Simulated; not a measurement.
# CdTe: thermal expansion from first principles

CdTe in the cubic space group F4̄3m; a = 6.517 Å. Computed with PBE+D3(BJ) phonons from the program in the quasi-harmonic approximation.

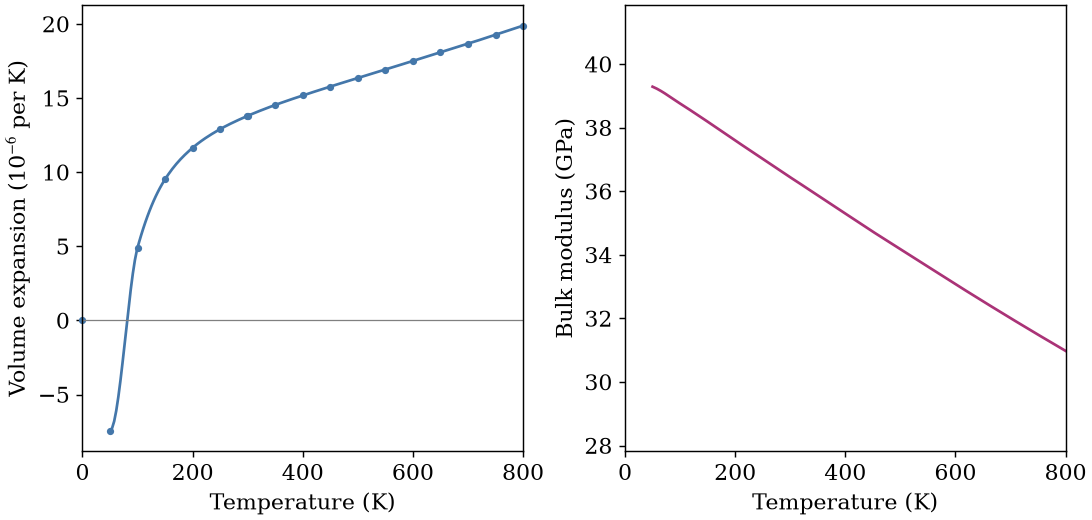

At 300 K the volume grows by 13.8 × 10⁻⁶ per kelvin, which is 4.6 × 10⁻⁶ for a length. Below about 80 K the coefficient is negative: there the crystal contracts as it warms. The bulk modulus falls from 40 GPa near 0 K to 31 GPa at 800 K. The quasi-harmonic approximation behind this lets the phonons depend on the volume and on nothing else, which fails near melting.

Measured cost: 23 min on 4 threads of Arm Neoverse V2, shared host (DFPT phonons and thermal expansion, PBE+D3(BJ), CdTe, 2 atoms, k-mesh 8×8×8, cutoff 487.2 eV, q-mesh 4×4×4).
